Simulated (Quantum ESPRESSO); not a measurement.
# XANES of ScAl at the Al K edge

ScAl, cubic, space group Pm3̄m (No. 221); a = 3.370 Å. The nearest neighbours of the Al atom in question are eight Sc at 2.92 Å and six Al at 3.37 Å. Quantum ESPRESSO's XSpectra gave the spectrum, with LDA and dipole transitions into the empty bands. One of the 8 atoms of the repeated cell carries a core hole, and the excited electron sits in the lowest empty state. Each line is drawn as a Lorentzian of 0.4 eV half width that widens to 1.75 eV at 25 eV.

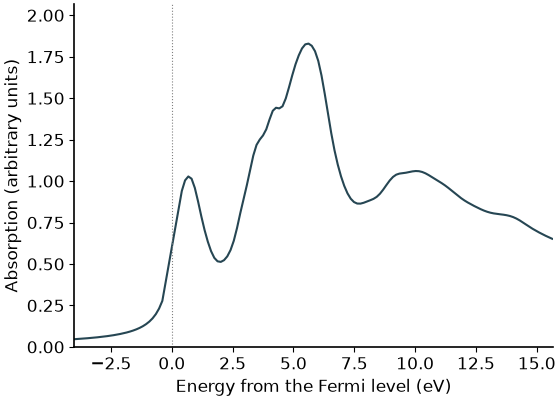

**At what energy does the absorption peak in the range shown?** 5.6 eV above the Fermi level.

**Which states does this edge probe?** A K edge shows transitions from the 1s level into empty p states on the absorbing atom.

The cell is small for a core hole: its images are 5.8 Å away. The structure is taken as given: this run doesn't tell whether it is the form that the compound takes at room conditions.

Unless a measurement is named, the values are calculated.

What the underlying runs cost (LDA, ScAl, cutoff 50 Ry), all on 4 MPI ranks of AMD EPYC 7R32 (Zen 2), shared host:

| program | run | atoms | k-mesh | core hole | wall time |
| --- | --- | --- | --- | --- | --- |
| Quantum ESPRESSO's pw.x | SCF | 2 | 8×8×8 | – | 5.3 s |
| Quantum ESPRESSO's pw.x | SCF | 8 | 5×5×5 | XCH | 34 s |
| Quantum ESPRESSO's xspectra.x | absorption spectrum | 8 | 6×6×6 | XCH | 1.7 min |

Each time is that of one step. Some steps read the files of earlier runs, which need not all be listed here.

[This study's Quantum ESPRESSO runs used version 7.5.]
